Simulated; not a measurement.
# SiCN (quartet): one geometry, many settings at distance N2–Si3 = 1.900 Å

What do other methods and options give for SiCN (quartet) at this geometry, and how long do they take?

Method: the settings change from run to run; program: unnamed code, Gaussian basis.

25 further runs of the same task are left out: 5 for a known fault of the program, 2 for a mislabelled method, 11 that didn't finish, 7 set aside as unsound or not needed.

### Step 1. The system

The geometry derives from a PBE0/def2-TZVP stationary point (not a proven minimum). One bond is set to the value named and the two fragments are kept rigid.

3 atoms, charge 0, spin multiplicity 4.

Atoms are counted from 1 here; the program's logs count them from 0.

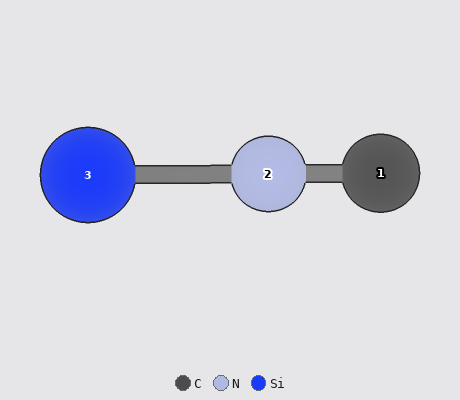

The geometry (carbon dark grey, nitrogen light blue, silicon blue); atoms are numbered from 1 in the order of the file.

### Step 2. MP2 on ROHF/cc-pVDZ

The input, in.yaml:

```yaml
crystal:
  periodic: [false, false, false]
  atoms:
    - {symbol: C, position_ang: [0.000000, 0.000000, -1.420733]}
    - {symbol: N, position_ang: [0.000000, 0.000000, -0.239633]}
    - {symbol: Si, position_ang: [0.000000, 0.000000, 1.660367]}
basis:
  gaussian: {orbitals: cc-pVDZ}
magnetization: {spin_polarized: false, initial_magnetization: 3}
hamiltonian: {pseudopotentials: {relativity: scalar}}
correlation: {method: mp2, electrons: valence}
scf: {lower_state_search: off}
output: {forces: true}
```

Launch:

```console
> dft run in.yaml --threads 1 --pin off --events-out ev --progress --plain --max-ram 2393MiB
```

Log:

```text
Functional definition: HF
  name "HF"
  cite "Fock, Z. Phys. 61, 126 (1930) doi:10.1007/BF01340294"
  parent pbe
  exchange = exact_x
  correlation = 0
these checks for a lower state are left out or cut short: starts, cluster_reference, orbital_swaps, neighbouring_geometries, increment
456 factors; integrals over basis functions are off by at most 9.8e-4 eV
mean field evaluation 1: about -10383.0649 eV, gradient 1.5e1 eV
mean field evaluation 2: about -10383.0694 eV, gradient 1.5e1 eV
mean field evaluation 4: about -10384.6585 eV, gradient 3.9e0 eV
mean field evaluation 8: about -10383.6662 eV, gradient 1.3e1 eV
mean field evaluation 16: about -10386.2723 eV, gradient 7.6e-6 eV
mean field -10386.27228042 eV, -381.6884662372 hartree, gradient 7.6e-7 eV, S^2 3.750000; 0 other end points of the search recorded, 0 dependent functions left out
7 core orbitals not correlated: weight in the atoms' cores, before any rotation towards them, 1.000 or more for the frozen orbitals, at most 0.000 for the correlated occupied ones
reference -10386.27228042 eV, -381.6884662372 hartree; 8, 5 occupied and 31, 34 virtual orbitals, 456 factors
second order -8.15082809 eV of doubles, -0.01701229 eV of singles
the calculation of the forces begins
Total energy: -10394.44012080 eV, -381.9886288347 hartree
Relativity: scalar
Atom 0 at     0.000000     0.000000    -1.420733 Å, force     0.000000    -0.000000    -2.207564 eV/Å
Atom 1 at     0.000000     0.000000    -0.239633 Å, force    -0.000000     0.000000     4.626674 eV/Å
Atom 2 at     0.000000     0.000000     1.660367 Å, force    -0.000000     0.000000    -2.419110 eV/Å
Dipole moment:    -0.000000     0.000000     0.908105 e Å
Checks for a lower state left out: starts, cluster_reference, orbital_swaps, neighbouring_geometries, increment
```

Run time: 0.75 s. Hardware: 1 thread of Intel Xeon 6975P-C, shared host.

### Step 3. CCSDT(Q) on UHF/STO-3G

The input, in.yaml:

```yaml
crystal:
  periodic: [false, false, false]
  atoms:
    - {symbol: C, position_ang: [0.000000, 0.000000, -1.420733]}
    - {symbol: N, position_ang: [0.000000, 0.000000, -0.239633]}
    - {symbol: Si, position_ang: [0.000000, 0.000000, 1.660367]}
basis:
  gaussian: {orbitals: STO-3G}
magnetization: {spin_polarized: true, initial_magnetization: 3}
correlation: {method: ccsdt_q, electrons: outside_noble_gas}
output: {forces: true}
```

Launched as before.

Log (excerpt; [...] marks lines left out):

```text
Functional definition: HF
  name "HF"
  cite "Fock, Z. Phys. 61, 126 (1930) doi:10.1007/BF01340294"
  parent pbe
[...]
321 factors; integrals over basis functions are off by at most 3.6e-8 eV
[...]
mean field -10246.27617190 eV, -376.5437041418 hartree, gradient 1.6e-6 eV, S^2 3.772358; 8 other end points of the search recorded, 0 dependent functions left out
determinant -10246.27617190 eV, -376.5437041418 hartree, with singles and doubles -10250.48555774 eV, -376.6983962184 hartree
determinant -10245.57068556 eV, -376.5177779970 hartree, with singles and doubles -10249.82912551 eV, -376.6742727787 hartree
determinant -10245.19147877 eV, -376.5038424047 hartree, with singles and doubles -10250.26027898 eV, -376.6901173767 hartree
determinant -10243.60381663 eV, -376.4454968970 hartree, with singles and doubles -10248.70744638 eV, -376.6330518310 hartree
[...]
7 core orbitals not correlated: weight in the atoms' cores, before any rotation towards them, 1.000 or more for the frozen orbitals, at most 0.000 for the correlated occupied ones
reference -10246.27617190 eV, -376.5437041418 hartree; 8, 5 occupied and 4, 7 virtual orbitals, 321 factors
second order -3.85783077 eV of doubles, -0.00000000 eV of singles
cycle   1  -3.77316261 eV  change    8.5e-2 eV  update   1.1e-1
[...]
cycle  23  -4.45132254 eV  change   -6.1e-7 eV  update   2.6e-7
perturbative correction -0.02795592 eV, -0.0010273610 hartree
[...]
Total energy: -10250.75545035 eV, -376.7083145888 hartree
Atom 0 at     0.000000     0.000000    -1.420733 Å, force     0.000000    -0.000000    -5.430399 eV/Å
Atom 1 at     0.000000     0.000000    -0.239633 Å, force    -0.000000    -0.000000     7.865812 eV/Å
Atom 2 at     0.000000     0.000000     1.660367 Å, force     0.000000     0.000000    -2.435413 eV/Å
Dipole moment:     0.000000    -0.000000     0.760950 e Å
```

Run time: 6 s. Hardware: 1 thread of Intel Xeon 6975P-C, shared host.

From the report: ⟨S²⟩ of the determinant 3.772 (pure quartet: 3.75); correlation -4.4793 eV; T1 0.058; largest double amplitude 0.13.

### Step 4. BCCD on UHF/def2-SVP

in.yaml: that of step 3 with these lines changed.

```diff
@@ -7,5 +7,5 @@
 basis:
-  gaussian: {orbitals: STO-3G}
+  gaussian: {orbitals: def2-SVP}
 magnetization: {spin_polarized: true, initial_magnetization: 3}
-correlation: {method: ccsdt_q, electrons: outside_noble_gas}
-output: {forces: true}
+hamiltonian: {pseudopotentials: {relativity: scalar}}
+correlation: {method: bccd, electrons: outside_noble_gas}
```

The command is unchanged.

Log (excerpt; [...] marks lines left out):

```text
Functional definition: HF
  name "HF"
  cite "Fock, Z. Phys. 61, 126 (1930) doi:10.1007/BF01340294"
  parent pbe
[...]
454 factors; integrals over basis functions are off by at most 9.8e-4 eV
[...]
mean field -10381.62350784 eV, -381.5176269960 hartree, gradient 9.2e-6 eV, S^2 3.756850; 10 other end points of the search recorded, 0 dependent functions left out
determinant -10381.62350784 eV, -381.5176269960 hartree, with singles and doubles -10390.18300864 eV, -381.8321828484 hartree
determinant -10380.99453738 eV, -381.4945127580 hartree, with singles and doubles -10389.67536628 eV, -381.8135273359 hartree
determinant -10380.28807650 eV, -381.4685507995 hartree, with singles and doubles -10390.00638344 eV, -381.8256919923 hartree
determinant -10379.27399343 eV, -381.4312839340 hartree, with singles and doubles -10387.67981966 eV, -381.7401923502 hartree
[...]
determinant -10378.61224544 eV, -381.4069651439 hartree, with singles and doubles -10386.94501160 eV, -381.7131886521 hartree
determinant -10381.62350784 eV, -381.5176269960 hartree, with singles and doubles -10390.20544711 eV, -381.8330074471 hartree
determinant -10380.99453738 eV, -381.4945127580 hartree, with singles and doubles -10389.80148100 eV, -381.8181619663 hartree
determinant -10380.28807650 eV, -381.4685507995 hartree, with singles and doubles -10390.11015085 eV, -381.8295053740 hartree
7 core orbitals not correlated: weight in the atoms' cores, before any rotation towards them, 1.000 or more for the frozen orbitals, at most 0.000 for the correlated occupied ones
reference -10381.62350784 eV, -381.5176269960 hartree; 8, 5 occupied and 31, 34 virtual orbitals, 454 factors
second order -8.07978164 eV of doubles, -0.00000000 eV of singles
cycle   1  -8.52490886 eV  change    5.7e-2 eV  update   2.3e-2
[...]
cycle  13  -8.53907123 eV  change    3.5e-6 eV  update   9.5e-6
Total energy: -10390.16257907 eV, -381.8314320756 hartree
Relativity: scalar
```

It took 5.5 s on 1 thread of Intel Xeon 6975P-C, shared host.

From the report: ⟨S²⟩ of the determinant 3.757 (pure quartet: 3.75); correlation -8.5391 eV; largest double amplitude 0.07.

### Step 5. HF/STO-3G

The input, in.yaml:

```yaml
crystal:
  periodic: [false, false, false]
  atoms:
    - {symbol: C, position_ang: [0.000000, 0.000000, -1.420733]}
    - {symbol: N, position_ang: [0.000000, 0.000000, -0.239633]}
    - {symbol: Si, position_ang: [0.000000, 0.000000, 1.660367]}
basis:
  gaussian: {orbitals: STO-3G}
magnetization: {spin_polarized: false, initial_magnetization: 3}
hamiltonian: {xc: hf}
scf: {lower_state_search: full}
output: {orbitals: {seedname: orbitals}}
```

The command is unchanged.

Log (excerpt; [...] marks lines left out):

```text
Functional definition: HF
  name "HF"
  cite "Fock, Z. Phys. 61, 126 (1930) doi:10.1007/BF01340294"
  parent pbe
[...]
228 factors; integrals over basis functions are off by at most 2.5e-5 eV
[...]
mean field -10246.25312557 eV, -376.5428572047 hartree, gradient 2.0e-5 eV, S^2 3.750000; 6 other end points of the search recorded, 0 dependent functions left out
reference -10246.25312557 eV, -376.5428572047 hartree; 15, 12 occupied and 4, 7 virtual orbitals, 228 factors
Total energy: -10246.25312557 eV, -376.5428572047 hartree
```

It took 0.15 s on 1 thread of Intel Xeon 6975P-C, shared host.

### Step 6. HF/6-31G

in.yaml: that of step 5 with these lines changed.

```diff
@@ -7,6 +7,5 @@
 basis:
-  gaussian: {orbitals: STO-3G}
+  gaussian: {orbitals: 6-31G}
 magnetization: {spin_polarized: false, initial_magnetization: 3}
 hamiltonian: {xc: hf}
-scf: {lower_state_search: full}
 output: {orbitals: {seedname: orbitals}}
```

Same command.

Log:

```text
Functional definition: HF
  name "HF"
  cite "Fock, Z. Phys. 61, 126 (1930) doi:10.1007/BF01340294"
  parent pbe
  exchange = exact_x
  correlation = 0
399 factors; integrals over basis functions are off by at most 1.8e-4 eV
mean field evaluation 1: about -10365.1395 eV, gradient 1.5e1 eV
mean field evaluation 2: about -10365.3570 eV, gradient 1.5e1 eV
mean field evaluation 4: about -10366.7708 eV, gradient 3.9e0 eV
mean field evaluation 8: about -10367.0589 eV, gradient 7.2e0 eV
mean field evaluation 16: about -10368.2374 eV, gradient 2.3e-2 eV
mean field evaluation 32: about -10362.2558 eV, gradient 2.3e1 eV
mean field evaluation 64: about -10363.0225 eV, gradient 8.4e0 eV
mean field -10368.23742352 eV, -381.0256974707 hartree, gradient 1.8e-5 eV, S^2 3.750000; 1 other end points of the search recorded, 0 dependent functions left out
reference -10368.23742352 eV, -381.0256974707 hartree; 15, 12 occupied and 16, 19 virtual orbitals, 399 factors
Total energy: -10368.23742352 eV, -381.0256974707 hartree
```

Wall time 0.21 s (1 thread of Intel Xeon 6975P-C, shared host).

### Step 7. MRCISD+Q(relaxed)(5,5)/6-31G

in.yaml: that of step 6 with these lines changed.

```diff
@@ -9,3 +9,3 @@
 magnetization: {spin_polarized: false, initial_magnetization: 3}
-hamiltonian: {xc: hf}
-output: {orbitals: {seedname: orbitals}}
+hamiltonian: {pseudopotentials: {relativity: none}}
+correlation: {method: fic_mrcisd_q_relaxed, electrons: valence, active_space: {window: {electrons: 5, orbitals: 5}}}
```

Same command.

Log (excerpt; [...] marks lines left out):

```text
Functional definition: HF
  name "HF"
  cite "Fock, Z. Phys. 61, 126 (1930) doi:10.1007/BF01340294"
  parent pbe
[...]
399 factors; integrals over basis functions are off by at most 1.8e-4 eV
[...]
mean field -10368.23742352 eV, -381.0256974707 hartree, gradient 6.1e-6 eV, S^2 3.750000; 7 other end points of the search recorded, 0 dependent functions left out
reference -10368.23742352 eV, -381.0256974707 hartree; 15, 12 occupied and 16, 19 virtual orbitals, 399 factors
state -10368.86669453 eV, -381.0488227537 hartree
contracted CI cycle   1: correlation -0.00000000 eV, -0.0000000000 hartree, residual 1.85e1 eV
contracted CI cycle   2: correlation -4.50701877 eV, -0.1656298848 hartree, residual 4.35e0 eV
contracted CI cycle   3: correlation -4.85224918 eV, -0.1783168683 hartree, residual 1.69e0 eV
[...]
contracted CI cycle   5: correlation -5.05998371 eV, -0.1859509715 hartree, residual 3.48e-1 eV
contracted CI cycle   6: correlation -5.06333254 eV, -0.1860740387 hartree, residual 1.95e-1 eV
contracted CI cycle   7: correlation -5.06426166 eV, -0.1861081833 hartree, residual 9.48e-2 eV
contracted CI cycle   8: correlation -5.06445200 eV, -0.1861151782 hartree, residual 3.97e-2 eV
contracted CI cycle   9: correlation -5.06448104 eV, -0.1861162453 hartree, residual 1.36e-2 eV
contracted CI cycle  10: correlation -5.06448480 eV, -0.1861163835 hartree, residual 4.86e-3 eV
contracted CI cycle  11: correlation -5.06448533 eV, -0.1861164029 hartree, residual 1.95e-3 eV
contracted CI cycle  12: correlation -5.06448543 eV, -0.1861164066 hartree, residual 9.53e-4 eV
state -10368.66462360 eV, -381.0413967840 hartree; corrected -10374.23971764 eV, -381.2462777109 hartree
state -10368.86669453 eV, -381.0488227537 hartree; corrected -10374.29461838 eV, -381.2482952761 hartree
Total energy: -10374.29461838 eV, -381.2482952761 hartree
```

Wall time 1.8 s (1 thread of Intel Xeon 6975P-C, shared host).

From the report: 11 determinants; active occupations 1.95, 1.00, 1.00, 1.00, 0.05.

### Step 8. BCCD(T)/6-31G

The input, in.yaml:

```yaml
crystal:
  periodic: [false, false, false]
  atoms:
    - {symbol: C, position_ang: [0.000000, 0.000000, -1.420733]}
    - {symbol: N, position_ang: [0.000000, 0.000000, -0.239633]}
    - {symbol: Si, position_ang: [0.000000, 0.000000, 1.660367]}
basis:
  gaussian: {orbitals: 6-31G}
magnetization: {spin_polarized: true, initial_magnetization: 3}
hamiltonian: {xc: {name: PBE}}
correlation: {method: bccd_t, electrons: valence}
output: {forces: true}
```

Launched as before.

Log (excerpt; [...] marks lines left out):

```text
Functional definition: PBE
  name "PBE"
  cite "Perdew, Burke & Ernzerhof, Phys. Rev. Lett. 77, 3865 (1996) doi:10.1103/PhysRevLett.77.3865"
  parent pbe
[...]
399 factors; integrals over basis functions are off by at most 1.8e-4 eV
[...]
mean field -10390.32240084 eV, -381.8373054175 hartree, gradient 7.3e-6 eV, S^2 3.760171; 4 other end points of the search recorded, 0 dependent functions left out
7 core orbitals not correlated: weight in the atoms' cores, before any rotation towards them, 1.000 or more for the frozen orbitals, at most 0.000 for the correlated occupied ones
reference -10366.39856678 eV, -380.9581207317 hartree; 8, 5 occupied and 16, 19 virtual orbitals, 399 factors
second order -7.70940836 eV of doubles, -0.50686632 eV of singles
cycle   1  -6.95676364 eV  change   -7.1e-1 eV  update   9.4e-2
[...]
cycle  24  -7.62964922 eV  change   -8.3e-7 eV  update   1.3e-7
perturbative correction -0.35690096 eV, -0.0131158683 hartree
WARN: these amplitudes may be one of several solutions (largest doubles amplitude 0.08, level shift 7.51 eV)
[...]
Total energy: -10374.38511696 eV, -381.2516210374 hartree
Atom 0 at     0.000000     0.000000    -1.420733 Å, force     0.000000     0.000000    -3.399440 eV/Å
Atom 1 at     0.000000     0.000000    -0.239633 Å, force    -0.000000    -0.000000     4.477127 eV/Å
Atom 2 at     0.000000     0.000000     1.660367 Å, force     0.000000     0.000000    -1.077686 eV/Å
Dipole moment:     0.000000    -0.000000     0.535050 e Å
```

Run time: 2.9 s. Hardware: 1 thread of Intel Xeon 6975P-C, shared host.

From the report: ⟨S²⟩ of the determinant 3.760 (pure quartet: 3.75); correlation -7.9866 eV; largest double amplitude 0.08. The report flags that the cluster equations may have other roots.

### Step 9. CCSD(T) on UHF/cc-pVDZ

The input, in.yaml:

```yaml
crystal:
  periodic: [false, false, false]
  atoms:
    - {symbol: C, position_ang: [0.000000, 0.000000, -1.420733]}
    - {symbol: N, position_ang: [0.000000, 0.000000, -0.239633]}
    - {symbol: Si, position_ang: [0.000000, 0.000000, 1.660367]}
basis:
  gaussian: {orbitals: cc-pVDZ}
magnetization: {spin_polarized: true, initial_magnetization: 3}
correlation: {method: ccsd_t, electrons: outside_noble_gas}
scf: {lower_state_search: off}
```

The command is unchanged.

Log (excerpt; [...] marks lines left out):

```text
Functional definition: HF
  name "HF"
  cite "Fock, Z. Phys. 61, 126 (1930) doi:10.1007/BF01340294"
  parent pbe
[...]
456 factors; integrals over basis functions are off by at most 9.8e-4 eV
[...]
mean field -10370.42288029 eV, -381.1060115254 hartree, gradient 2.5e-6 eV, S^2 3.756905; 0 other end points of the search recorded, 0 dependent functions left out
7 core orbitals not correlated: weight in the atoms' cores, before any rotation towards them, 1.000 or more for the frozen orbitals, at most 0.000 for the correlated occupied ones
reference -10370.42288029 eV, -381.1060115254 hartree; 8, 5 occupied and 31, 34 virtual orbitals, 456 factors
second order -8.13298924 eV of doubles, -0.00000000 eV of singles
cycle   1  -8.14333925 eV  change   -1.0e-2 eV  update   1.0e-1
[...]
cycle  14  -8.68011609 eV  change   -5.8e-6 eV  update   9.9e-6
perturbative correction -0.44955136 eV, -0.0165207077 hartree
Total energy: -10379.55254773 eV, -381.4415206157 hartree
Checks for a lower state left out: stability, starts, cluster_reference, orbital_swaps, neighbouring_geometries, increment
```

Run time: 0.69 s. Hardware: 1 thread of Intel Xeon 6975P-C, shared host.

From the report: ⟨S²⟩ of the determinant 3.757 (pure quartet: 3.75); correlation -9.1297 eV; T1 0.048; largest double amplitude 0.07.

### Step 10. NEVPT2(13,8)/cc-pVDZ

The input, in.yaml:

```yaml
crystal:
  periodic: [false, false, false]
  atoms:
    - {symbol: C, position_ang: [0.000000, 0.000000, -1.420733]}
    - {symbol: N, position_ang: [0.000000, 0.000000, -0.239633]}
    - {symbol: Si, position_ang: [0.000000, 0.000000, 1.660367]}
basis:
  gaussian: {orbitals: cc-pVDZ}
magnetization: {spin_polarized: false, initial_magnetization: 3}
correlation: {method: sc_nevpt2, electrons: outside_noble_gas, active_space: {window: {electrons: 13, orbitals: 8}, states: [{multiplicity: 4, weights: [0.5, 1]}]}}
output: {forces: true}
```

The command is unchanged.

Log (excerpt; [...] marks lines left out):

```text
Functional definition: HF
  name "HF"
  cite "Fock, Z. Phys. 61, 126 (1930) doi:10.1007/BF01340294"
  parent pbe
[...]
847 factors; integrals over basis functions are off by at most 2.1e-7 eV
[...]
mean field -10370.39389815 eV, -381.1049464517 hartree, gradient 1.9e-6 eV, S^2 3.750000; 6 other end points of the search recorded, 0 dependent functions left out
reference -10370.39389815 eV, -381.1049464517 hartree; 15, 12 occupied and 31, 34 virtual orbitals, 847 factors
state -10369.09519338 eV, -381.0572199317 hartree
state -10367.78705133 eV, -381.0091465980 hartree
state -10369.09519338 eV, -381.0572199317 hartree; corrected -10377.46903406 eV, -381.3649529007 hartree
state -10367.78705133 eV, -381.0091465980 hartree; corrected -10374.37920587 eV, -381.2514038089 hartree
state -10368.95096261 eV, -381.0519195484 hartree
state -10367.48602321 eV, -380.9980840187 hartree
state -10368.95096261 eV, -381.0519195484 hartree; corrected -10377.74118589 eV, -381.3749542959 hartree
state -10367.48602321 eV, -380.9980840187 hartree; corrected -10375.91436535 eV, -381.3078198792 hartree
state -10368.95096261 eV, -381.0519195484 hartree; corrected -10377.74118589 eV, -381.3749542959 hartree
state -10367.48602321 eV, -380.9980840187 hartree; corrected -10375.91436535 eV, -381.3078198792 hartree
the orbitals are reached from a further start. From the first start the search ends at -10368.22309301 eV, -381.0251708343 hartree
[...]
WARN: the results are in doubt because another end's mean lies 0.249 eV lower, and its corrected mean 1.114 eV higher
Total energy: -10376.52330553 eV, -381.3301980181 hartree
Atom 0 at     0.000000     0.000000    -1.420733 Å, force     0.000000     0.000000    -0.025550 eV/Å
Atom 1 at     0.000000     0.000000    -0.239633 Å, force     0.000000     0.000000     0.837741 eV/Å
Atom 2 at     0.000000     0.000000     1.660367 Å, force    -0.000000    -0.000000    -0.812191 eV/Å
Dipole moment:     0.000000     0.000000    -0.187445 e Å
In doubt: another end's mean lies 0.249 eV lower, and its corrected mean 1.114 eV higher
```

Run time: 2.4 s. Hardware: 1 thread of Intel Xeon 6975P-C, shared host.

From the report: 16 determinants; active occupations (of the averaged states) 2.00, 2.00, 1.99, 1.99, 1.66, 1.34, 1.01, 1.01. The program marks this result as in doubt; its last lines say why.

### Step 11. All runs side by side

 † marks a result that the program doubts.

| level | correlated | functions | energy (eV) | time |
| --- | --- | --- | --- | --- |
| MP2 on ROHF/cc-pVDZ (relativity set) | valence | 46 | -10394.4401 | 0.75 s |
| CCSDT(Q) on UHF/STO-3G | outside noble gas | 19 | -10250.7555 | 6 s |
| BCCD on UHF/def2-SVP (relativity set) | outside noble gas | 46 | -10390.1626 | 5.5 s |
| HF/STO-3G |  | 19 | -10246.2531 | 0.15 s |
| HF/6-31G |  | 31 | -10368.2374 | 0.21 s |
| MRCISD+Q(relaxed)(5,5)/6-31G | valence | 31 | -10374.2946 | 1.8 s |
| BCCD(T)/6-31G (on PBE orbitals) † | valence | 31 | -10374.3851 | 2.9 s |
| CCSD(T) on UHF/cc-pVDZ | outside noble gas | 46 | -10379.5525 | 0.69 s |
| NEVPT2(13,8)/cc-pVDZ (mean of several states) † | outside noble gas | 46 | -10376.5233 | 2.4 s |

### Step 12. Results

| quantity | value |
| --- | --- |
| runs | 9 |
| quickest | HF/STO-3G, 0.15 s |
| slowest | CCSDT(Q) on UHF/STO-3G, 6 s |

In words: Total energies in different bases, with other cores or another treatment of relativity can't be set against each other. CCSDT(Q) on UHF/STO-3G took 40 times as long as HF/STO-3G; the jobs differ in more than the method.
